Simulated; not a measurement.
# CH₆BGeNSi: single points with varied inputs

How do the results and run time of CH₆BGeNSi respond when the settings are drawn wide?

Computed with an electronic-structure code, Gaussian basis. Level: the settings change from run to run.

### Step 1. The relaxed structure

An earlier PBE0-D4 in a triple-zeta def2 set relaxation fixed the geometry.

SMILES `B[SiH]([GeH3])C#N`, 11 atoms, charge 0, spin multiplicity 1.

Atoms are counted from 1 here; the program's logs count them from 0.

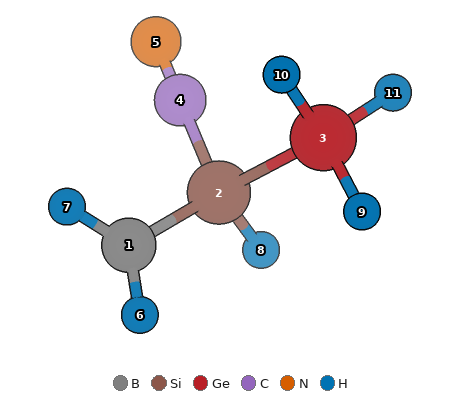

The geometry (boron grey, silicon brown, germanium red, carbon purple, nitrogen orange, hydrogen blue); atoms are numbered from 1 in the order of the file.

### Step 2. BHLYP/ANO-RCC-VTZP

This run has D4 dispersion.

File in.yaml:

```yaml
crystal:
  periodic: [false, false, false]
  atoms:
    - {symbol: B, position_ang: [-0.830130, 1.631707, 0.821831]}
    - {symbol: Si, position_ang: [-0.765020, -0.082346, -0.186073]}
    - {symbol: Ge, position_ang: [1.278608, -1.166949, 0.447691]}
    - {symbol: C, position_ang: [-0.658349, 0.165916, -2.016682]}
    - {symbol: N, position_ang: [-0.566400, 0.328614, -3.154201]}
    - {symbol: H, position_ang: [-1.187170, 1.622640, 1.961637]}
    - {symbol: H, position_ang: [-0.430068, 2.649349, 0.345755]}
    - {symbol: H, position_ang: [-1.899846, -1.010160, 0.048355]}
    - {symbol: H, position_ang: [1.238888, -1.474269, 1.952042]}
    - {symbol: H, position_ang: [2.469466, -0.247967, 0.145495]}
    - {symbol: H, position_ang: [1.415320, -2.473435, -0.345151]}
basis:
  gaussian: {orbitals: ANO-RCC-VTZP}
hamiltonian: {xc: {name: BHLYP}, dispersion: d4}
output: {forces: true}
```

Command:

```bash
dft run in.yaml --threads 4 --pin off --events-out ev --progress --plain --max-ram 10444MiB
```

The log of the run (excerpt; [...] marks lines left out):

```text
Functional definition: BHLYP
  name "BHLYP"
  cite "Becke, J. Chem. Phys. 98, 1372 (1993) doi:10.1063/1.464304"
  cite "Becke, Phys. Rev. A 38, 3098 (1988) doi:10.1103/PhysRevA.38.3098"
  cite "Lee, Yang & Parr, Phys. Rev. B 37, 785 (1988) doi:10.1103/PhysRevB.37.785"
[...]
2109 factors; their error is unknown
[...]
mean field -68305.93937722 eV, -2510.1969726842 hartree, gradient 4.8e-5 eV, S^2 0.000000; 0 other end points of the search recorded, 0 dependent functions left out
[...]
reference -68305.93962975 eV, -2510.1969819646 hartree; 35, 35 occupied and 216, 216 virtual orbitals, 2109 factors
Total energy: -68306.29048072 eV, -2510.2098755000 hartree
Relativity: scalar
Atom 0 at    -0.830130     1.631707     0.821831 Å, force    -0.031116     0.284493     0.137929 eV/Å
Atom 1 at    -0.765020    -0.082346    -0.186073 Å, force    -0.066444    -0.262086     0.118199 eV/Å
Atom 2 at     1.278608    -1.166949     0.447691 Å, force     0.134214    -0.106753     0.014217 eV/Å
Atom 3 at    -0.658349     0.165916    -2.016682 Å, force     0.102244     0.267347    -1.702450 eV/Å
Atom 4 at    -0.566400     0.328614    -3.154201 Å, force    -0.127987    -0.246542     1.690242 eV/Å
Atom 5 at    -1.187170     1.622640     1.961637 Å, force     0.095146     0.013814    -0.289447 eV/Å
Atom 6 at    -0.430068     2.649349     0.345755 Å, force    -0.103263    -0.253702     0.136827 eV/Å
Atom 7 at    -1.899846    -1.010160     0.048355 Å, force     0.185699     0.189221    -0.057348 eV/Å
Atom 8 at     1.238888    -1.474269     1.952042 Å, force     0.023643     0.050442    -0.277829 eV/Å
Atom 9 at     2.469466    -0.247967     0.145495 Å, force    -0.210706    -0.180528     0.065453 eV/Å
Atom 10 at     1.415320    -2.473435    -0.345151 Å, force    -0.001430     0.244294     0.164207 eV/Å
Dipole moment:    -0.006482    -0.066790     0.808350 e Å
```

It took 10 s on 4 threads of Intel Xeon 6975P-C, shared host; peak memory 1.2 GiB.

Largest force 1.726 eV/Å, dipole 3.90 D.

### Step 3. wB97M-V/def2-SVP

Options: high accuracy.

Changes to in.yaml since step 2:

```diff
@@ -15,4 +15,5 @@
 basis:
-  gaussian: {orbitals: ANO-RCC-VTZP}
-hamiltonian: {xc: {name: BHLYP}, dispersion: d4}
+  gaussian: {orbitals: def2-SVP}
+hamiltonian: {xc: {name: wB97M-V}}
+accuracy: high
 output: {forces: true}
```

Same command.

The log of the run (excerpt; [...] marks lines left out):

```text
Functional definition: wB97M-V
  name "wB97M-V"
  cite "Mardirossian & Head-Gordon, J. Chem. Phys. 144, 214110 (2016) doi:10.1063/1.4952647"
  cite "Becke, J. Chem. Phys. 107, 8554 (1997) doi:10.1063/1.475007"
  cite "Vydrov & Van Voorhis, J. Chem. Phys. 133, 244103 (2010) doi:10.1063/1.3521275"
  # Of w^i u^j: cxij and so on, Table III.
[...]
  gx(w, u) = 1 - cx + cx01*u + cx10*w
  gss(w, u) = css00 + css04*u^4 + css10*w + css20*w^2 + css43*w^4*u^3
  gos(w, u) = cos00 + cos10*w + (cos20 + cos21*u)*w^2 + (cos60 + cos61*u)*w^6
[...]
      + integral(e_c_pw_mod_opposite_spin*gos(b97_w_opposite, b97_u_opposite)) + vv10(b, c)
2673 factors; integrals over basis functions are off by at most 5.1e-9 eV
491 factors; integrals over basis functions are off by at most 2.2e-9 eV
[...]
Atom 1 at    -0.765020    -0.082346    -0.186073 Å, force     0.046096    -0.123284     0.337263 eV/Å
Atom 2 at     1.278608    -1.166949     0.447691 Å, force    -0.047867     0.000333    -0.021456 eV/Å
Atom 3 at    -0.658349     0.165916    -2.016682 Å, force    -0.027507    -0.041869     0.376511 eV/Å
Atom 4 at    -0.566400     0.328614    -3.154201 Å, force     0.058841     0.102645    -0.738202 eV/Å
Atom 5 at    -1.187170     1.622640     1.961637 Å, force    -0.056140     0.003315     0.173190 eV/Å
Atom 6 at    -0.430068     2.649349     0.345755 Å, force     0.056809     0.160267    -0.078019 eV/Å
Atom 7 at    -1.899846    -1.010160     0.048355 Å, force    -0.014558    -0.007836     0.017175 eV/Å
Atom 8 at     1.238888    -1.474269     1.952042 Å, force     0.012056     0.003744    -0.040079 eV/Å
Atom 9 at     2.469466    -0.247967     0.145495 Å, force    -0.026257    -0.025445     0.011422 eV/Å
Atom 10 at     1.415320    -2.473435    -0.345151 Å, force     0.005725     0.042810     0.031378 eV/Å
Dipole moment:     0.012227    -0.056425     0.741899 e Å
```

Run time: 21 s. Hardware: 4 threads of Intel Xeon 6975P-C, shared host; peak memory 1 GiB.

Largest force 0.748 eV/Å, dipole 3.57 D.

### Step 4. r2SCAN/def2-mTZVPP

This run has multiplicity 3, restricted open-shell orbitals, D4 dispersion, high accuracy.

Changes to in.yaml since step 3:

```diff
@@ -15,4 +15,5 @@
 basis:
-  gaussian: {orbitals: def2-SVP}
-hamiltonian: {xc: {name: wB97M-V}}
+  gaussian: {orbitals: def2-mTZVPP}
+magnetization: {spin_polarized: false, initial_magnetization: 2}
+hamiltonian: {xc: {name: r2SCAN}, dispersion: d4}
 accuracy: high
```

Launched as before.

The log of the run (excerpt; [...] marks lines left out):

```text
Functional definition: r2SCAN
  name "r2SCAN"
  cite "Furness, Kaplan, Ning, Perdew & Sun, J. Phys. Chem. Lett. 11, 8208 (2020) doi:10.1021/acs.jpclett.0c02405"
  cite "Furness, Kaplan, Ning, Perdew & Sun, J. Phys. Chem. Lett. 11, 9248 (2020) doi:10.1021/acs.jpclett.0c03077"
  parent r2scan
[...]
3141 factors; integrals over basis functions are off by at most 2.6e-8 eV
[...]
mean field -67690.45772407 eV, -2487.5784391194 hartree, gradient 3.1e-8 eV, S^2 2.000000; 3 other end points of the search recorded, 0 dependent functions left out
[...]
reference -67690.45772816 eV, -2487.5784392696 hartree; 36, 34 occupied and 119, 121 virtual orbitals, 3141 factors
Total energy: -67690.52190358 eV, -2487.5807976729 hartree
Atom 0 at    -0.830130     1.631707     0.821831 Å, force     0.229214     1.432112     1.011692 eV/Å
Atom 1 at    -0.765020    -0.082346    -0.186073 Å, force    -0.243620    -0.224880    -0.291457 eV/Å
Atom 2 at     1.278608    -1.166949     0.447691 Å, force     0.697610     0.037063     0.341848 eV/Å
Atom 3 at    -0.658349     0.165916    -2.016682 Å, force    -0.171285    -0.064400     1.093965 eV/Å
Atom 4 at    -0.566400     0.328614    -3.154201 Å, force     0.106627     0.110930    -0.963851 eV/Å
Atom 5 at    -1.187170     1.622640     1.961637 Å, force    -0.324585    -0.932608     0.010255 eV/Å
Atom 6 at    -0.430068     2.649349     0.345755 Å, force     0.164375    -0.344673    -0.914918 eV/Å
Atom 7 at    -1.899846    -1.010160     0.048355 Å, force    -0.086831     0.055471    -0.035338 eV/Å
Atom 8 at     1.238888    -1.474269     1.952042 Å, force    -0.115487     0.070696    -0.134352 eV/Å
Atom 9 at     2.469466    -0.247967     0.145495 Å, force    -0.169739    -0.039019    -0.009918 eV/Å
Atom 10 at     1.415320    -2.473435    -0.345151 Å, force    -0.086279    -0.100690    -0.107926 eV/Å
Dipole moment:     0.226855    -0.565840     0.477319 e Å
```

It took 16 s on 4 threads of Intel Xeon 6975P-C, shared host; peak memory 0.94 GiB.

Largest force 1.768 eV/Å, dipole 3.72 D.

### Step 5. wB97X/def2-TZVPP

Options: the search for lower states set to light.

Changes to in.yaml since step 4:

```diff
@@ -15,6 +15,5 @@
 basis:
-  gaussian: {orbitals: def2-mTZVPP}
-magnetization: {spin_polarized: false, initial_magnetization: 2}
-hamiltonian: {xc: {name: r2SCAN}, dispersion: d4}
-accuracy: high
+  gaussian: {orbitals: def2-TZVPP}
+hamiltonian: {xc: {name: wB97X}}
+scf: {lower_state_search: light}
 output: {forces: true}
```

The command is unchanged.

The log of the run (excerpt; [...] marks lines left out):

```text
Functional definition: wB97X
  name "wB97X"
  cite "Chai & Head-Gordon, J. Chem. Phys. 128, 084106 (2008) doi:10.1063/1.2834918"
  cite "Becke, J. Chem. Phys. 107, 8554 (1997) doi:10.1063/1.475007"
[...]
  # The coefficients of nought are those of the uniform gas.
[...]
      + exact_x_lr(omega)
[...]
      + integral(e_c_pw_opposite_spin*poly(b97_u_opposite, 1, cos1, cos2, cos3, cos4))
1538 factors; their error is unknown
353 factors; integrals over basis functions are off by at most 1.5e-5 eV
[...]
mean field -67697.22559204 eV, -2487.8271536798 hartree, gradient 7.6e-5 eV, S^2 0.000000; 0 other end points of the search recorded, 0 dependent functions left out
[...]
reference -67697.22554968 eV, -2487.8271521233 hartree; 35, 35 occupied and 232, 232 virtual orbitals, 1538 factors
Total energy: -67697.22554968 eV, -2487.8271521233 hartree
[...]
Atom 1 at    -0.765020    -0.082346    -0.186073 Å, force     0.047598    -0.229324     0.172258 eV/Å
Atom 2 at     1.278608    -1.166949     0.447691 Å, force    -0.033562    -0.014855    -0.022635 eV/Å
Atom 3 at    -0.658349     0.165916    -2.016682 Å, force     0.020575     0.102407    -0.551167 eV/Å
Atom 4 at    -0.566400     0.328614    -3.154201 Å, force    -0.032001    -0.060622     0.387853 eV/Å
Atom 5 at    -1.187170     1.622640     1.961637 Å, force     0.014689     0.018131    -0.033368 eV/Å
Atom 6 at    -0.430068     2.649349     0.345755 Å, force    -0.017216    -0.020522     0.028939 eV/Å
Atom 7 at    -1.899846    -1.010160     0.048355 Å, force     0.050100     0.080818    -0.020206 eV/Å
Atom 8 at     1.238888    -1.474269     1.952042 Å, force     0.013915     0.007857    -0.063076 eV/Å
Atom 9 at     2.469466    -0.247967     0.145495 Å, force    -0.041511    -0.043418     0.017864 eV/Å
Atom 10 at     1.415320    -2.473435    -0.345151 Å, force     0.009879     0.062751     0.047755 eV/Å
Dipole moment:    -0.005310    -0.059957     0.789834 e Å
```

Wall time 8.5 s (4 threads of Intel Xeon 6975P-C, shared host); peak memory 1.1 GiB.

Largest force 0.561 eV/Å, dipole 3.80 D.

(Continued in part 2 of 2.)
